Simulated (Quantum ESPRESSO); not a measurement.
# The O K absorption edge of HfPbO₃

HfPbO₃ (space group Pm3̄m, No. 221), a = 4.155 Å. Nearest to the absorbing atom are two Hf at 2.08 Å. Quantum ESPRESSO's XSpectra gave the spectrum, with LDA and dipole transitions into the empty bands. One of the 10 atoms of the repeated cell carries a full core hole. The lines are broadened by a Lorentzian of 0.4 eV half width that widens to 1.75 eV at 25 eV.

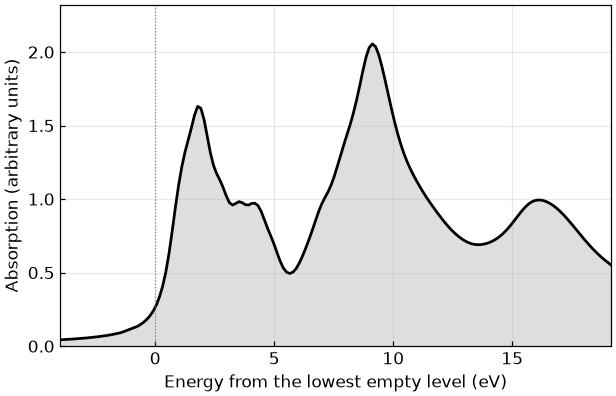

The curve peaks 9.1 eV above the lowest empty level; further maxima stand at 1.8 eV, 3.5 eV and 16.1 eV (79 %, 48 % and 48 % of its height). The holes repeat every 5.9 Å, close enough that they may still act on each other. The cell is a computed one, so distances may differ a little from measured ones.

Wall times of the underlying runs (LDA, HfPbO3, cutoff 50 Ry), all on 4 MPI ranks of Arm Neoverse V1, shared host:

| program | run | atoms | k-mesh | core hole | wall time |
| --- | --- | --- | --- | --- | --- |
| Quantum ESPRESSO's pw.x | SCF | 5 | 7×7×7 | – | 26 s |
| Quantum ESPRESSO's pw.x | SCF | 10 | 4×4×4 | FCH | 67 s |
| Quantum ESPRESSO's xspectra.x | absorption spectrum | 10 | 6×6×6 | FCH | 4.5 min |

Each time is that of one step. Some steps read the files of earlier runs, which need not all be listed here.

[This study's Quantum ESPRESSO runs used version 7.5.]
